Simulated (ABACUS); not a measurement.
**Band-structure run of SrCl₂ (part 1 of 2)**

The run: band-structure run of SrCl₂ (Fm-3m, 3 atoms in the cell). Method and program: Kohn-Sham DFT of a periodic cell, r2SCAN, SG15 ONCV 1.2 PBE, no spin polarisation (ABACUS 3.10.1).

The structure derives from an entry of the Crystallography Open Database. It belongs to a series of runs on one base structure; here: bands on the converged density.

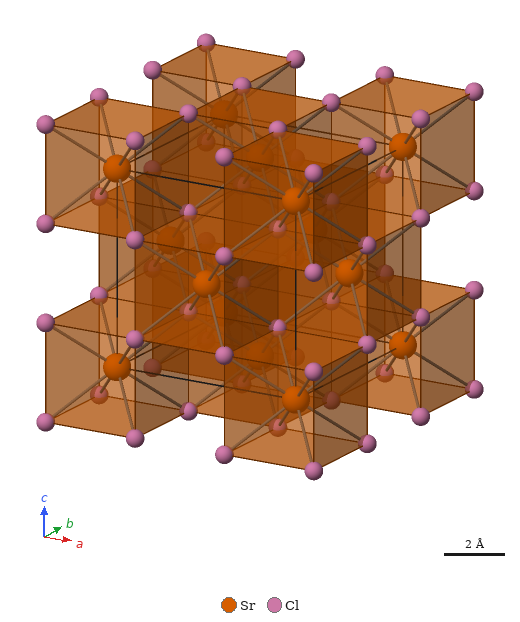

Fig. 1: The input geometry (polyhedral view of the cell 4 times as large as that of the calculation, set on its symmetry axes, seen at an oblique angle; polyhedra are completed across the faces of the cell). An atom can appear more than once, as a periodic image.

### Results in brief

| quantity | value |
| --- | --- |
| outcome | converged |
| space group (tolerance 0.01 Å) | Fm-3m (225) |
| electrons treated | 24 |
| gap on the band path | 5.85 eV |
| hardware | 4 threads of Intel Xeon (Granite Rapids), 32 GiB of memory available, shared host |

### The input
```
INPUT_PARAMETERS
suffix              SrCl2
calculation         nscf
basis_type          pw
pseudo_dir          ./
symmetry            -1
dft_functional      MGGA_X_R2SCAN+MGGA_C_R2SCAN
ecutwfc             79.0
pseudo_rcut         7
nspin               1
nbands              22
ks_solver           dav
smearing_method     fd
smearing_sigma      0.00367493
scf_thr             1e-08
scf_nmax            100
mixing_type         broyden
mixing_beta         0.7
mixing_tau          1
init_chg            file
pw_diag_thr         1e-07
out_band            1
kpar                4
```

### File STRU
```
ATOMIC_SPECIES
Sr 87.6200 Sr_ONCV_PBE-1.2.upf
Cl 35.4500 Cl_ONCV_PBE-1.2.upf

LATTICE_CONSTANT
9.3225327521

LATTICE_VECTORS
0.0000000000 0.7071067812 0.7071067812
0.7071067812 0.0000000000 0.7071067812
0.7071067812 0.7071067812 0.0000000000

ATOMIC_POSITIONS
Cartesian

Sr
0.0
1
0.0000000000 0.0000000000 0.0000000000 1 1 1

Cl
0.0
2
1.0606601718 1.0606601718 1.0606601718 1 1 1
0.3535533906 0.3535533906 0.3535533906 1 1 1
```

### File KPT
```
K_POINTS
12
Line
0.00000000 0.00000000 0.00000000 10 // G
0.50000000 0.00000000 0.50000000 10 // X
0.50000000 0.25000000 0.75000000 10 // W
0.37500000 0.37500000 0.75000000 10 // K
0.00000000 0.00000000 0.00000000 10 // G
0.50000000 0.50000000 0.50000000 10 // L
0.62500000 0.25000000 0.62500000 10 // U
0.50000000 0.25000000 0.75000000 10 // W
0.50000000 0.50000000 0.50000000 10 // L
0.37500000 0.37500000 0.75000000 1 // K
0.62500000 0.25000000 0.62500000 10 // U
0.50000000 0.00000000 0.50000000 1 // X
```

Run as:
```bash
OMP_NUM_THREADS=1 mpirun -np 4 abacus > log
```

### Log
```
ABACUS v3.10.1

               Atomic-orbital Based Ab-initio Computation at UStc

 ------------------------------------------------------------------------------------

 READING GENERAL INFORMATION
                           global_out_dir = OUT.SrCl2/
                           global_in_card = INPUT
                               pseudo_dir = ./
                              orbital_dir =
                                    DSIZE = 4
                                    GSIZE = 1

 READING UNITCELL INFORMATION
                                    ntype = 2
                  lattice constant (Bohr) = 9.32253
              lattice constant (Angstrom) = 4.93327

 READING ATOM TYPE 1
                               atom label = Sr
                      L=0, number of zeta = 1
                      L=1, number of zeta = 1
                      L=2, number of zeta = 1
             number of atom for this type = 1

 READING ATOM TYPE 2
                               atom label = Cl
                      L=0, number of zeta = 1
                      L=1, number of zeta = 1
                      L=2, number of zeta = 1
             number of atom for this type = 2

                        TOTAL ATOM NUMBER = 3
CARTESIAN COORDINATES ( UNIT =       9.322532752100 Bohr ).
    atom                   x                   y                   z     mag                  vx                  vy                  vz
tauc_Sr1            0.0000000000        0.0000000000        0.0000000000  0.0000        0.0000000000        0.0000000000        0.0000000000
tauc_Cl1            1.0606601718        1.0606601718        1.0606601718  0.0000        0.0000000000        0.0000000000        0.0000000000
tauc_Cl2            0.3535533906        0.3535533906        0.3535533906  0.0000        0.0000000000        0.0000000000        0.0000000000

                          Volume (Bohr^3) = 572.91
                             Volume (A^3) = 84.8965

 Lattice vectors: (Cartesian coordinate: in unit of a_0)
                   +0           +0.707107           +0.707107
            +0.707107                  +0           +0.707107
            +0.707107           +0.707107                  +0
 Reciprocal vectors: (Cartesian coordinate: in unit of 2 pi/a_0)
            -0.707107           +0.707107           +0.707107
            +0.707107           -0.707107           +0.707107
            +0.707107           +0.707107           -0.707107
 The esolver type has been set to : ksdft_pw

                PAO radial cut off (Bohr) = 7

 Read in pseudopotential file is Sr_ONCV_PBE-1.2.upf
                     pseudopotential type = NC
          exchange-correlation functional = PBE
                 nonlocal core correction = 0
                        valence electrons = 10
                                     lmax = 2
                           number of zeta = 0
                     number of projectors = 6
                           L of projector = 0
                           L of projector = 0
                           L of projector = 1
                           L of projector = 1
                           L of projector = 2
                           L of projector = 2
 XC functional updated to : MGGA_X_R2SCAN+MGGA_C_R2SCAN
          exchange-correlation functional = MGGA_X_R2SCAN+MGGA_C_R2SCAN
                PAO radial cut off (Bohr) = 7

 Read in pseudopotential file is Cl_ONCV_PBE-1.2.upf
                     pseudopotential type = NC
          exchange-correlation functional = PBE
                 nonlocal core correction = 0
                        valence electrons = 7
                                     lmax = 1
                           number of zeta = 0
                     number of projectors = 4
                           L of projector = 0
                           L of projector = 0
                           L of projector = 1
                           L of projector = 1
 XC functional updated to : MGGA_X_R2SCAN+MGGA_C_R2SCAN
          exchange-correlation functional = MGGA_X_R2SCAN+MGGA_C_R2SCAN
     initial pseudo atomic orbital number = 0

 SETUP THE ELECTRONS NUMBER
            electron number of element Sr = 10
      total electron number of element Sr = 10
            electron number of element Cl = 7
      total electron number of element Cl = 14
            AUTOSET number of electrons:  = 24
                           occupied bands = 12
                                   NBANDS = 22
                                   NLOCAL = 27

%%%%%%%%%%%%%%%%%%%%%%%%%%%%%%%%%%%%%%%%%%%%%%%%%%%%%%%%%%%%%%%%%%%%%%%%%%%%%%%%%%%%%%%%%%%%%%%%%%%%%%%%%%
 Warning: the number of valence electrons in pseudopotential > 2 for Sr: [Kr] 5s2
 Pseudopotentials with additional electrons can yield (more) accurate outcomes, but may be less efficient.
 If you're confident that your chosen pseudopotential is appropriate, you can safely ignore this warning.
%%%%%%%%%%%%%%%%%%%%%%%%%%%%%%%%%%%%%%%%%%%%%%%%%%%%%%%%%%%%%%%%%%%%%%%%%%%%%%%%%%%%%%%%%%%%%%%%%%%%%%%%%%

 SETUP THE PLANE WAVE BASIS
 energy cutoff for charge/potential (unit:Ry) = 316
            fft grid for charge/potential = [ 54, 54, 54 ]
                        fft grid division = [ 1, 1, 1 ]
        big fft grid for charge/potential = [ 54, 54, 54 ]
                                     nbxx = 157464
                                     nrxx = 157464

 SETUP PLANE WAVES FOR CHARGE/POTENTIAL
                    number of plane waves = 54313
                         number of sticks = 1891

 PARALLEL PW FOR CHARGE/POTENTIAL
     PROC   COLUMNS(POT)             PW
        1           1891          54313
 --------------- sum -------------------
        1           1891          54313
                            number of |g| = 467
                                  max |g| = 694
                                  min |g| = 0

----------- Double Check Mixing Parameters Begin ------------
mixing_type: broyden
mixing_beta: 0.7
mixing_gg0: 1
mixing_gg0_min: 0.1
mixing_ndim: 8
----------- Double Check Mixing Parameters End ------------

 SETUP K-POINTS
                                    nspin = 1
                                   nkstot = 102
K-POINTS DIRECT COORDINATES
 KPOINTS    DIRECT_X    DIRECT_Y    DIRECT_Z  WEIGHT
       1  0.00000000  0.00000000  0.00000000  1.0000
       2  0.05000000  0.00000000  0.05000000  1.0000
       3  0.10000000  0.00000000  0.10000000  1.0000
       4  0.15000000  0.00000000  0.15000000  1.0000
       5  0.20000000  0.00000000  0.20000000  1.0000
       6  0.25000000  0.00000000  0.25000000  1.0000
       7  0.30000000  0.00000000  0.30000000  1.0000
       8  0.35000000  0.00000000  0.35000000  1.0000
       9  0.40000000  0.00000000  0.40000000  1.0000
      10  0.45000000  0.00000000  0.45000000  1.0000
      11  0.50000000  0.00000000  0.50000000  1.0000
      12  0.50000000  0.02500000  0.52500000  1.0000
      13  0.50000000  0.05000000  0.55000000  1.0000
      14  0.50000000  0.07500000  0.57500000  1.0000
      15  0.50000000  0.10000000  0.60000000  1.0000
      16  0.50000000  0.12500000  0.62500000  1.0000
      17  0.50000000  0.15000000  0.65000000  1.0000
      18  0.50000000  0.17500000  0.67500000  1.0000
      19  0.50000000  0.20000000  0.70000000  1.0000
      20  0.50000000  0.22500000  0.72500000  1.0000
      21  0.50000000  0.25000000  0.75000000  1.0000
      22  0.48750000  0.26250000  0.75000000  1.0000
      23  0.47500000  0.27500000  0.75000000  1.0000
      24  0.46250000  0.28750000  0.75000000  1.0000
      25  0.45000000  0.30000000  0.75000000  1.0000
      26  0.43750000  0.31250000  0.75000000  1.0000
      27  0.42500000  0.32500000  0.75000000  1.0000
      28  0.41250000  0.33750000  0.75000000  1.0000
      29  0.40000000  0.35000000  0.75000000  1.0000
      30  0.38750000  0.36250000  0.75000000  1.0000
[... 72 further k points ...]

           k-point number in this process = 26
       minimum distributed K point number = 25

[... K-POINTS CARTESIAN COORDINATES: 26 rows ...]

[... K-POINTS DIRECT COORDINATES: 26 rows ...]

 SETUP PLANE WAVES FOR WAVE FUNCTIONS
     energy cutoff for wavefunc (unit:Ry) = 79
              fft grid for wave functions = [ 54, 54, 54 ]
                    number of plane waves = 7991
                         number of sticks = 517

 PARALLEL PW FOR WAVE FUNCTIONS
     PROC   COLUMNS(POT)             PW
        1            517           7991
 --------------- sum -------------------
        1            517           7991

 SETUP NONLOCAL PSEUDOPOTENTIALS IN PLANE WAVE BASIS
 Sr non-local projectors:
 projector 1 L=0
 projector 2 L=0
 projector 3 L=1
 projector 4 L=1
 projector 5 L=2
 projector 6 L=2
 Cl non-local projectors:
 projector 1 L=0
 projector 2 L=0
 projector 3 L=1
 projector 4 L=1
      TOTAL NUMBER OF NONLOCAL PROJECTORS = 34

 Init Non-Local PseudoPotential table :
 Init Non-Local-Pseudopotential done.

                                     npwx = 6855

 -------------------------------------------
 NONSELF-CONSISTENT
```
